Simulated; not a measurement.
# Optical response of BAs

BAs (space group F4̄3m, No. 216), a = 4.777 Å. The response was computed with PBEsol, from independent transitions between the bands, on a mesh of 12 × 12 × 12 k-points with the bands interpolated in between, with Gaussian lines of 0.17 eV full width.

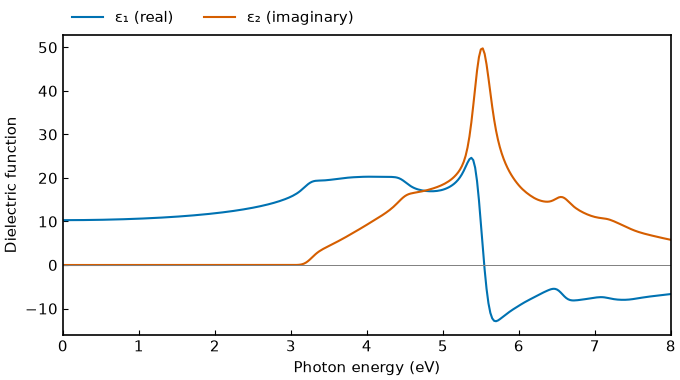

**What refractive index does the plot give for light well below the gap?** √10.30 = 3.21.

**At which photon energy is ε₂ largest?** At 5.5 eV.

Excitons are missing, so measured absorption is stronger near its onset. Local fields are left out too. The smallest gap of all, 1.09 eV, is indirect; the weak absorption that sets in there needs phonons and is missing here. PBEsol as a rule gives too small gaps, so direct absorption probably starts at a higher energy in the real crystal.

Measured cost: 6.3 s on 4 threads of Arm Neoverse V1, shared host (SCF, optical response and bands, PBEsol, BAs, 2 atoms, k-mesh 8×8×8, cutoff 420 eV, dense mesh 12×12×12).
